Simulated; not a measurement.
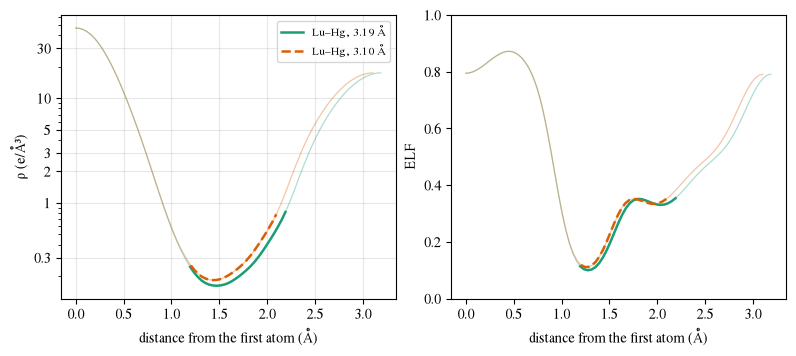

LuHg. Valence electron density and ELF along straight lines between neighbouring atoms. Thin, pale parts lie inside the atomic spheres.

Space group R-3m; changed on purpose from its base cell (equal xy, yz and zx shear strains of +2 %, PAW files); computed pressure about −4 GPa in this cell; computed without spin polarisation.

The calculation used DFT, LDA, PAW with the program's default frozen-core files, scalar-relativistic.

In a PAW calculation such maps are meaningful between the atoms, not at the nuclei.

> What can be read from the curves?

Lu–Hg (3.19 Å): the density is about 0.17 e/Å³ at the midpoint; the ELF is about 0.25 at the midpoint: no localised pair shows between them.
Lu–Hg (3.10 Å): the density is about 0.19 e/Å³ at the midpoint; the ELF is about 0.25 at the midpoint; no shared electron pair shows on this line.

The run behind this (2 atoms in its input) took 20 s on one thread of Arm Neoverse V1, with a peak memory of 0.47 GiB. The host was shared, so the time is rough. The program was a development build.
